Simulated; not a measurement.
# Na on the Li site in LiF: how the atoms around it move

Na on the Li site in LiF, a crystal with space group Fm3̄m: charge state −1, in a supercell of 54 atoms whose total spin moment was set to 1 μB. The atoms were relaxed with PBEsol.

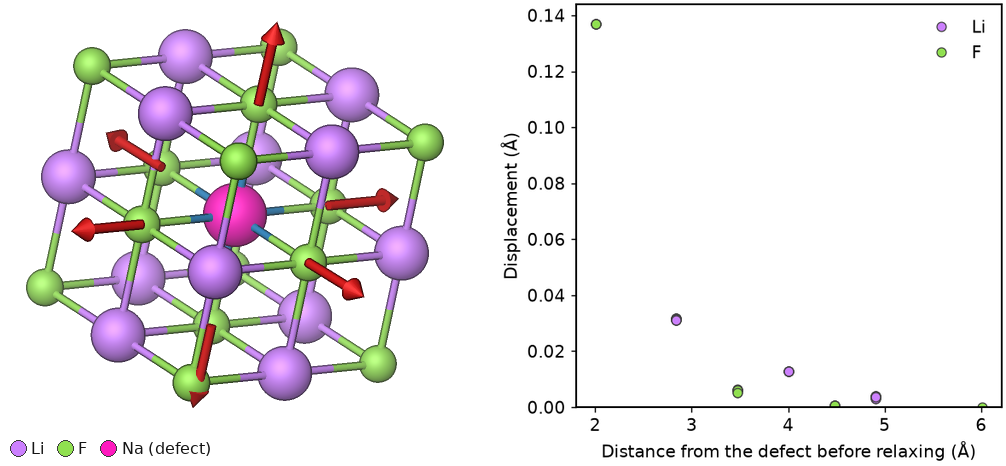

Left: the surroundings of the defect before relaxing, with arrows 11 times as long as the displacements. Right: how far each other atom moves.

The nearest neighbours of the Na atom are six F. Their distance from it grows from 2.00 to 2.14 Å on average. The largest displacement of another atom is 0.14 Å; beyond 4.2 Å, half the shortest distance between a defect and its periodic image, no atom moves by more than 0.01 Å.

The run (relaxation of atoms, PBEsol, spin-polarised, NaLi26F27, 54 atoms, charge -1, k-mesh 1×1×1, cutoff 420 eV) took 39 s on 4 threads of Arm Neoverse V1, shared host.
